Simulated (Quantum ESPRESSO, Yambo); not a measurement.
# Excitons of CdSe (F-43m): kernels and approximations, part 2 of 3

Wanted: excitons and ε₂ of CdSe (F-43m), with cost.

Quantum ESPRESSO 7.5 and Yambo 5.3.0; PBE and many-body steps on it, plane waves. Known limits of the many-body steps: not at the basis limit; mesh may overstate the screening; no spin-orbit coupling; coarse k mesh; bindings not settled in the k mesh.

So far. Step 4 (Screening and self-energy, 4×4×4 mesh, 252 bands …): The gap on the mesh goes from 0.64 eV to 1.33 eV, a correction of +0.69 eV. Step 5 (Excitons): The lowest state lies at 1.267 eV, 0.066 eV under the direct gap.

## Step 6: Triplet (no exchange term)

Level of this step: Bethe-Salpeter equation on PBE with a scissors shift, plane waves, norm-conserving pseudopotentials (Yambo).

Input file bse4.in:

```
optics
bss
bse
em1s
dipoles
rim_cut
RandQpts= 1000000
RandGvec= 1 RL
Chimod= "HARTREE"
BSKmod= "SEX"
BSEmod= "resonant"
BSSmod= "d"
BSENGexx= 1 RL
BSENGBlk= 6 Ry
% BSEQptR
 1 | 1 |
%
% BSEBands
 20 | 27 |
%
% BEnRange
 0 | 5 | eV
%
% BDmRange
 0.1 | 0.1 | eV
%
BEnSteps= 101
% BLongDir
 1 | 0 | 0 |
%
% BndsRnXs
 1 | 129 |
%
NGsBlkXs= 6 Ry
% LongDrXs
 1 | 1 | 1 |
%
% KfnQP_E
 0.69 | 1.0 | 1.0 |
%
WRbsWF
```

On the command line:

```sh
$ OMP_NUM_THREADS=1 mpirun -n 4 yambo -F bse4.in -J bse4,bse3_W -C bse4 > bse4.log
```

What it wrote:

```text
 Yambo, version 5.3.0

 [02] CORE Variables Setup
 =========================

  [... cell, symmetries and grids as in the set-up ...]

  [02.05] Energies & Occupations
  ==============================

  [X] === General ===
  [X] Electronic Temperature                        :  0.000000  0.000000 [eV K]
  [X] Bosonic    Temperature                        :  0.000000  0.000000 [eV K]
  [X] Finite Temperature mode                       : no
  [X] El. density                                   :  0.79478E+24 [cm-3]
  [X] Fermi Level                                   :  8.337628 [eV]

  [X] === Gaps and Widths ===
  [X] Conduction Band Min                           :  0.642755 [eV]
  [X] Valence Band Max                              :  0.000000 [eV]
  [X] Filled Bands                                  :  22
  [X] Empty Bands                                   :   23  252
  [X] Direct Gap                                    :  0.642755 [eV]
  [X] Direct Gap localized at k                     :  1
  [X] Indirect Gap                                  :  0.642755 [eV]
  [X] Indirect Gap between kpts                     :  1  1
  [X] Last valence band width                       :  2.274404 [eV]
  [X] 1st conduction band width                     :  4.462916 [eV]

 [03] Transferred momenta grid and indexing
 ==========================================

 IBZ Q-points                                      :   8
 BZ  Q-points                                      :   64

 K/Q-points units:
 rlu = crystal or reduced units; cc = cartesian coordinates; iku = interal k-units

 Q [1]          [rlu]:  0.000000  0.000000  0.000000
 Q [2]          [rlu]: -0.89146E-17 -0.89146E-17  0.25000
 Q [3]          [rlu]:  0.17829E-16  0.17829E-16 -0.50000
[...]
[K+QP] === Gaps and Widths ===
  [K+QP] Conduction Band Min                        :  1.332755 [eV]
  [K+QP] Valence Band Max                           :  0.000000 [eV]
  [K+QP] Filled Bands                               :  22
  [K+QP] Empty Bands                                :   23  252
  [K+QP] Direct Gap                                 :  1.332755 [eV]
  [K+QP] Direct Gap localized at k                  :  1
  [K+QP] Indirect Gap                               :  1.332755 [eV]
  [K+QP] Indirect Gap between kpts                  :  1  1
  [K+QP] Last valence band width                    :  2.274404 [eV]
  [K+QP] 1st conduction band width                  :  4.462916 [eV]

  [coarse-grid] Minimum Bare Gap        [ev]:  0.642755
  [coarse-grid] Minimum Gap Correction  [ev]:  0.690000

  Eqp @ K [1]
  -207.0616 -146.5397 -146.5397 -146.5397 -101.7187  -62.7807  -62.7807  -62.7807
  -46.71355 -46.71355 -46.71355 -46.70980 -46.70980 -12.68252  -7.98634  -7.98634
   -7.9863      -7.5951      -7.5951     -0.23308E-10 -0.48035E-11   0.0000       1.3328       6.6362
[...]
Eqp @ K [2]
[...]
Eqp @ K [3]
[...]
Eqp @ K [4]
[...]
Eqp @ K [5]
[...]
[... 2 further k-points ...]
  Eqp @ K [8]
[...]
18.67818  19.15432  19.27975  20.35006  20.83961  22.97551  24.62701  24.90769
   25.86875  26.15263  26.25982  26.55012  27.08438  28.29083  31.21960  31.87205

 [06] Dipoles
 ============

  [06.01] Setup: observables and procedures
  =========================================

  [WARNING] [r,Vnl^pseudo] included in position and velocity dipoles.

  [WARNING] In case H contains other non local terms, these are neglected

 [07] Static Dielectric Matrix
 =============================

    [08.01.05.02] Main kernel loop
    ==============================

    [08.01.05.03] Wave-Function Phases
    ==================================

    [BSE] WF phases found       :  52.83203 [o/o]

   [08.01.06] BSE solver(s) @q1
   ============================

   [08.01.07] Diago Solver @q1
   ===========================

 [11] Game Over & Game summary
```

The lowest triplet lies at 1.251 eV; without spin-orbit coupling triplets are dark, so no spectrum is read.

The program warns that the window of bands cuts a degenerate level, which breaks the symmetry of states and spectrum.

## Step 7: Beyond Tamm-Dancoff

bse5.in, as its differences from bse4.in of step 6:

```diff
@@ -10,5 +10,5 @@
 BSKmod= "SEX"
-BSEmod= "resonant"
+BSEmod= "coupling"
 BSSmod= "d"
-BSENGexx= 1 RL
+BSENGexx= 30 Ry
 BSENGBlk= 6 Ry
```

On the command line:

```sh
$ OMP_NUM_THREADS=1 mpirun -n 4 yambo -F bse5.in -J bse5,bse3_W -C bse5 > bse5.log
```

What it wrote:

```text
 Yambo, version 5.3.0

 [02] CORE Variables Setup
 =========================

  [... cell, symmetries and grids as in the set-up ...]

  [02.05] Energies & Occupations
  ==============================

  [X] === General ===
  [X] Electronic Temperature                        :  0.000000  0.000000 [eV K]
  [X] Bosonic    Temperature                        :  0.000000  0.000000 [eV K]
  [X] Finite Temperature mode                       : no
  [X] El. density                                   :  0.79478E+24 [cm-3]
  [X] Fermi Level                                   :  8.337628 [eV]

  [X] === Gaps and Widths ===
  [X] Conduction Band Min                           :  0.642755 [eV]
  [X] Valence Band Max                              :  0.000000 [eV]
  [X] Filled Bands                                  :  22
  [X] Empty Bands                                   :   23  252
  [X] Direct Gap                                    :  0.642755 [eV]
  [X] Direct Gap localized at k                     :  1
  [X] Indirect Gap                                  :  0.642755 [eV]
  [X] Indirect Gap between kpts                     :  1  1
  [X] Last valence band width                       :  2.274404 [eV]
  [X] 1st conduction band width                     :  4.462916 [eV]

 [03] Transferred momenta grid and indexing
 ==========================================

 IBZ Q-points                                      :   8
 BZ  Q-points                                      :   64

 K/Q-points units:
 rlu = crystal or reduced units; cc = cartesian coordinates; iku = interal k-units

 Q [1]          [rlu]:  0.000000  0.000000  0.000000
 Q [2]          [rlu]: -0.89146E-17 -0.89146E-17  0.25000
 Q [3]          [rlu]:  0.17829E-16  0.17829E-16 -0.50000
[...]
[K+QP] Valence Band Max                           :  0.000000 [eV]
  [K+QP] Filled Bands                               :  22
  [K+QP] Empty Bands                                :   23  252
  [K+QP] Direct Gap                                 :  1.332755 [eV]
  [K+QP] Direct Gap localized at k                  :  1
  [K+QP] Indirect Gap                               :  1.332755 [eV]
  [K+QP] Indirect Gap between kpts                  :  1  1
  [K+QP] Last valence band width                    :  2.274404 [eV]
  [K+QP] 1st conduction band width                  :  4.462916 [eV]

  [coarse-grid] Minimum Bare Gap        [ev]:  0.642755
  [coarse-grid] Minimum Gap Correction  [ev]:  0.690000

  Eqp @ K [1]
  -207.0616 -146.5397 -146.5397 -146.5397 -101.7187  -62.7807  -62.7807  -62.7807
  -46.71355 -46.71355 -46.71355 -46.70980 -46.70980 -12.68252  -7.98634  -7.98634
   -7.9863      -7.5951      -7.5951     -0.23308E-10 -0.48035E-11   0.0000       1.3328       6.6362
[...]
Eqp @ K [2]
[...]
Eqp @ K [3]
[...]
Eqp @ K [4]
[...]
Eqp @ K [5]
[...]
[... 2 further k-points ...]
  Eqp @ K [8]
[...]
18.67818  19.15432  19.27975  20.35006  20.83961  22.97551  24.62701  24.90769
   25.86875  26.15263  26.25982  26.55012  27.08438  28.29083  31.21960  31.87205

 [06] Dipoles
 ============

  [06.01] Setup: observables and procedures
  =========================================

  [WARNING] [r,Vnl^pseudo] included in position and velocity dipoles.

  [WARNING] In case H contains other non local terms, these are neglected

 [07] Static Dielectric Matrix
 =============================

    [08.01.05.02] Main kernel loop
    ==============================

    [08.01.05.03] Wave-Function Phases
    ==================================

    [BSE] WF phases found       :  52.83203 [o/o]

   [08.01.06] BSE solver(s) @q1
   ============================

   [08.01.07] Diago Solver @q1
   ===========================

   [WARNING] Parallel non-herm diag not yet implemented. Switching to LK

 [11] Game Over & Game summary
```

Numbers from this step:

* transitions in the window: 960
* direct gap of the transition levels: 1.333 eV
* lowest state: 1.266 eV
* first strong exciton (over a fiftieth of the strongest listed): 1.266 eV
* binding of the lowest state below the direct gap: 0.06696 eV
* Coulomb term of one mesh cell: 0.07982 eV

The binding is 0.84 times the screened Coulomb term of one mesh cell (0.08 eV), so it is not shown settled.

The lowest state lies at 1.266 eV, 0.067 eV under the direct gap.

The ε₂ has structure finer than the step of the table below, so its rows give means over 0.5 eV, whole bins alone (the curve runs from 0 to 5 eV). Peaks (eV: height): BSE 1.25: 98.9, 3.25: 38.1; no electron-hole interaction 1.35: 89.6, 3.45: 30.0.

Field along x; broadening 0.1 eV; transition window only. Limits: finite bands, cutoff and mesh; mesh may overstate the screening; no spin-orbit coupling; exciton not shown settled in the k mesh. ε₂ against photon energy; means over each step:

```tsv
photon energy (eV)	BSE	no electron-hole interaction
0.5	1.60	1.19
1.0	24.7	13.2
1.5	31.0	37.2
2.0	2.29	2.48
2.5	1.44	1.13
3.0	10.2	2.66
3.5	12.8	15.5
4.0	4.34	7.36
4.5	1.52	1.38
```

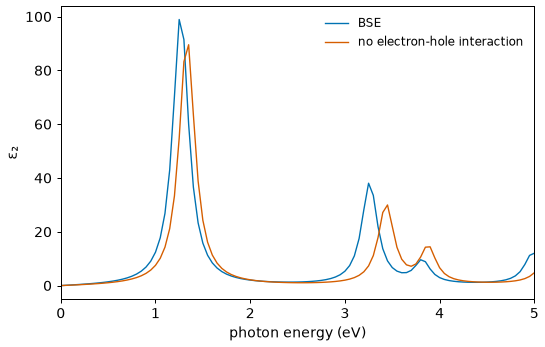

ε₂, plotted against photon energy.

The program warns that the window of bands cuts a degenerate level, which breaks the symmetry of states and spectrum.

## Step 8: Finite momentum (q 2)

Input file bse6.in:

```
optics
bss
bse
em1s
dipoles
rim_cut
RandQpts= 1000000
RandGvec= 1 RL
Chimod= "HARTREE"
BSKmod= "SEX"
BSEmod= "resonant"
BSSmod= "d"
BSENGexx= 30 Ry
BSENGBlk= 6 Ry
% BSEQptR
 2 | 2 |
%
% BSEBands
 20 | 27 |
%
% BEnRange
 0 | 4 | eV
%
% BDmRange
 0.1 | 0.1 | eV
%
BEnSteps= 81
% BLongDir
 1 | 0 | 0 |
%
% BndsRnXs
 1 | 129 |
%
NGsBlkXs= 6 Ry
% LongDrXs
 1 | 1 | 1 |
%
% KfnQP_E
 0.69 | 1.0 | 1.0 |
%
WRbsWF
```

On the command line:

```sh
$ OMP_NUM_THREADS=1 mpirun -n 4 yambo -F bse6.in -J bse6,bse3_W -C bse6 > bse6.log
```

What it wrote:

```text
 Yambo, version 5.3.0

 [02] CORE Variables Setup
 =========================

  [... cell, symmetries and grids as in the set-up ...]

  [02.05] Energies & Occupations
  ==============================

  [X] === General ===
  [X] Electronic Temperature                        :  0.000000  0.000000 [eV K]
  [X] Bosonic    Temperature                        :  0.000000  0.000000 [eV K]
  [X] Finite Temperature mode                       : no
  [X] El. density                                   :  0.79478E+24 [cm-3]
[...]
[06] Dipoles
 ============

  [06.01] Setup: observables and procedures
  =========================================

  [WARNING] [r,Vnl^pseudo] included in position and velocity dipoles.

  [WARNING] In case H contains other non local terms, these are neglected

 [07] Static Dielectric Matrix
 =============================

    [08.01.05.02] Main kernel loop
    ==============================

    [08.01.05.03] Wave-Function Phases
    ==================================

    [BSE] WF phases found       :  52.83203 [o/o]

   [08.01.06] BSE solver(s) @q2
   ============================

   [08.01.07] Diago Solver @q2
   ===========================

 [11] Game Over & Game summary
```

Numbers from this step:

- transitions in the window: 960
- lowest state: 1.681 eV
- first strong exciton (over a fiftieth of the strongest listed): 2.975 eV

The lowest state lies at 1.681 eV.

The program warns that the window of bands cuts a degenerate level, which breaks the symmetry of states and spectrum.

## Step 9: Finite momentum (q 3)

bse7.in, as its differences from bse6.in of step 8:

```diff
@@ -15,3 +15,3 @@
 % BSEQptR
- 2 | 2 |
+ 3 | 3 |
 %
```

On the command line:

```sh
$ OMP_NUM_THREADS=1 mpirun -n 4 yambo -F bse7.in -J bse7,bse3_W -C bse7 > bse7.log
```

What it wrote:

```text
 Yambo, version 5.3.0

 [02] CORE Variables Setup
 =========================

  [... cell, symmetries and grids as in the set-up ...]

  [02.05] Energies & Occupations
  ==============================

  [X] === General ===
  [X] Electronic Temperature                        :  0.000000  0.000000 [eV K]
  [X] Bosonic    Temperature                        :  0.000000  0.000000 [eV K]
  [X] Finite Temperature mode                       : no
  [X] El. density                                   :  0.79478E+24 [cm-3]
[...]
[06] Dipoles
 ============

  [06.01] Setup: observables and procedures
  =========================================

  [WARNING] [r,Vnl^pseudo] included in position and velocity dipoles.

  [WARNING] In case H contains other non local terms, these are neglected

 [07] Static Dielectric Matrix
 =============================

    [08.01.05.02] Main kernel loop
    ==============================

    [08.01.05.03] Wave-Function Phases
    ==================================

    [BSE] WF phases found       :  52.83203 [o/o]

   [08.01.06] BSE solver(s) @q3
   ============================

   [08.01.07] Diago Solver @q3
   ===========================

 [11] Game Over & Game summary
```

This step gave:

* transitions in the window: 960
* lowest state: 2.038 eV
* first strong exciton (over a fiftieth of the strongest listed): 3.057 eV

The lowest state lies at 2.038 eV.

The program warns that the window of bands cuts a degenerate level, which breaks the symmetry of states and spectrum.

## Step 10: RPA with local fields (no direct term)

Input file bse8.in:

```
optics
bss
bse
em1s
dipoles
rim_cut
RandQpts= 1000000
RandGvec= 1 RL
Chimod= "HARTREE"
BSKmod= "HARTREE"
BSEmod= "resonant"
BSSmod= "h"
BSENGexx= 30 Ry
BSENGBlk= 6 Ry
% BSEQptR
 1 | 1 |
%
% BSEBands
 20 | 27 |
%
% BEnRange
 0 | 6 | eV
%
% BDmRange
 0.1 | 0.1 | eV
%
BEnSteps= 121
% BLongDir
 1 | 0 | 0 |
%
% BndsRnXs
 1 | 129 |
%
NGsBlkXs= 6 Ry
% LongDrXs
 1 | 1 | 1 |
%
% KfnQP_E
 0.69 | 1.0 | 1.0 |
%
BSHayTrs= -0.02
```

On the command line:

```sh
$ OMP_NUM_THREADS=1 mpirun -n 4 yambo -F bse8.in -J bse8,bse3_W -C bse8 > bse8.log
```

What it wrote:

```text
 Yambo, version 5.3.0

 [02] CORE Variables Setup
 =========================

  [... cell, symmetries and grids as in the set-up ...]

  [02.05] Energies & Occupations
  ==============================

  [X] === General ===
  [X] Electronic Temperature                        :  0.000000  0.000000 [eV K]
  [X] Bosonic    Temperature                        :  0.000000  0.000000 [eV K]
  [X] Finite Temperature mode                       : no
  [X] El. density                                   :  0.79478E+24 [cm-3]
[...]
=============================================

   [BSE] Exchange components :  1067

   [08.01.06] Main kernel loop
   ===========================

  [08.02] BSE solver(s) @q1
  =========================

  [08.03] Haydock Solver in the optics basis @q1 using the hermitian scheme
  =========================================================================

  Accuracy (requested)      : -0.020000 [o/o]

  [WARNING] [EPS_extend] Possible inaccuracy in the EPS prolungation

  [WARNING] [EPS_extend] Possible inaccuracy in the EPS prolungation

  [WARNING] [EPS_extend] Possible inaccuracy in the EPS prolungation
  Iterations                :   33

 [11] Game Over & Game summary
```

Numbers from this step:

```
transitions in the window           : 960
direct gap of the transition levels : 1.333 eV
```

The program warns that the window of bands cuts a degenerate level, which breaks the symmetry of states and spectrum.

## Step 11: Kernel block larger than the screening

Input file bse9.in:

```
optics
bss
bse
em1s
dipoles
rim_cut
RandQpts= 1000000
RandGvec= 1 RL
Chimod= "HARTREE"
BSKmod= "SEX"
BSEmod= "resonant"
BSSmod= "d"
BSENGexx= 30 Ry
BSENGBlk= 30 Ry
% BSEQptR
 1 | 1 |
%
% BSEBands
 20 | 27 |
%
% BEnRange
 0 | 4 | eV
%
% BDmRange
 0.1 | 0.1 | eV
%
BEnSteps= 81
% BLongDir
 1 | 0 | 0 |
%
% BndsRnXs
 1 | 129 |
%
NGsBlkXs= 6 Ry
% LongDrXs
 1 | 1 | 1 |
%
% KfnQP_E
 0.69 | 1.0 | 1.0 |
%
WRbsWF
```

On the command line:

```sh
$ OMP_NUM_THREADS=1 mpirun -n 4 yambo -F bse9.in -J bse9,bse3_W -C bse9 > bse9.log
```

What it wrote:

```text
 Yambo, version 5.3.0

 [02] CORE Variables Setup
 =========================

  [... cell, symmetries and grids as in the set-up ...]

  [02.05] Energies & Occupations
  ==============================

  [X] === General ===
  [X] Electronic Temperature                        :  0.000000  0.000000 [eV K]
  [X] Bosonic    Temperature                        :  0.000000  0.000000 [eV K]
  [X] Finite Temperature mode                       : no
  [X] El. density                                   :  0.79478E+24 [cm-3]
  [X] Fermi Level                                   :  8.337628 [eV]

  [X] === Gaps and Widths ===
  [X] Conduction Band Min                           :  0.642755 [eV]
  [X] Valence Band Max                              :  0.000000 [eV]
  [X] Filled Bands                                  :  22
  [X] Empty Bands                                   :   23  252
  [X] Direct Gap                                    :  0.642755 [eV]
  [X] Direct Gap localized at k                     :  1
  [X] Indirect Gap                                  :  0.642755 [eV]
  [X] Indirect Gap between kpts                     :  1  1
  [X] Last valence band width                       :  2.274404 [eV]
  [X] 1st conduction band width                     :  4.462916 [eV]

 [03] Transferred momenta grid and indexing
 ==========================================

 IBZ Q-points                                      :   8
 BZ  Q-points                                      :   64

 K/Q-points units:
 rlu = crystal or reduced units; cc = cartesian coordinates; iku = interal k-units

 Q [1]          [rlu]:  0.000000  0.000000  0.000000
 Q [2]          [rlu]: -0.89146E-17 -0.89146E-17  0.25000
 Q [3]          [rlu]:  0.17829E-16  0.17829E-16 -0.50000
[...]
[K+QP] Fermi Level                                :  0.000000 [eV]

  [K+QP] === Gaps and Widths ===
  [K+QP] Conduction Band Min                        :  1.332755 [eV]
  [K+QP] Valence Band Max                           :  0.000000 [eV]
  [K+QP] Filled Bands                               :  22
  [K+QP] Empty Bands                                :   23  252
  [K+QP] Direct Gap                                 :  1.332755 [eV]
  [K+QP] Direct Gap localized at k                  :  1
  [K+QP] Indirect Gap                               :  1.332755 [eV]
  [K+QP] Indirect Gap between kpts                  :  1  1
  [K+QP] Last valence band width                    :  2.274404 [eV]
  [K+QP] 1st conduction band width                  :  4.462916 [eV]

  [coarse-grid] Minimum Bare Gap        [ev]:  0.642755
  [coarse-grid] Minimum Gap Correction  [ev]:  0.690000

  Eqp @ K [1]
  -207.0616 -146.5397 -146.5397 -146.5397 -101.7187  -62.7807  -62.7807  -62.7807
  -46.71355 -46.71355 -46.71355 -46.70980 -46.70980 -12.68252  -7.98634  -7.98634
   -7.9863      -7.5951      -7.5951     -0.23308E-10 -0.48035E-11   0.0000       1.3328       6.6362
[...]
Eqp @ K [2]
[...]
Eqp @ K [3]
[...]
Eqp @ K [4]
[...]
Eqp @ K [5]
[...]
[... 2 further k-points ...]
  Eqp @ K [8]
[...]
18.67818  19.15432  19.27975  20.35006  20.83961  22.97551  24.62701  24.90769
   25.86875  26.15263  26.25982  26.55012  27.08438  28.29083  31.21960  31.87205

 [06] Dipoles
 ============

  [06.01] Setup: observables and procedures
  =========================================

  [WARNING] [r,Vnl^pseudo] included in position and velocity dipoles.

  [WARNING] In case H contains other non local terms, these are neglected

 [07] Static Dielectric Matrix
 =============================

 [RD./bse3_W//ndb.em1s_fragment_2]-----------------------------------------------

[ERROR] STOP signal received while in[08.01.05.01] Screened interaction header I/O
[ERROR] Using screening with less G than Weh interaction
```

The run stopped with an error.

The program's words: [ERROR] STOP signal received while in[08.01.05.01] Screened interaction header I/O [ERROR] Using screening with less G than Weh interaction

The fault put into this input: kernel block larger than the screening.

[end of part 2 of 3]

[Paths, hosts, dates, memory and timing lines, banners, echoed tables and standing remarks are left out of the program output.]

[Logs are printed without paths, hosts, clocks, repeated set-up lines and the standing remarks that a program may print on its own settings, such as how far it seeks lower states.]

[Runs of the session that timed out or met a known fault of the program may be left out.]

[Hosts, paths, dates, database ids (printed as entryN), source tags and the programs' standing remarks are cut or masked in the printed files.]
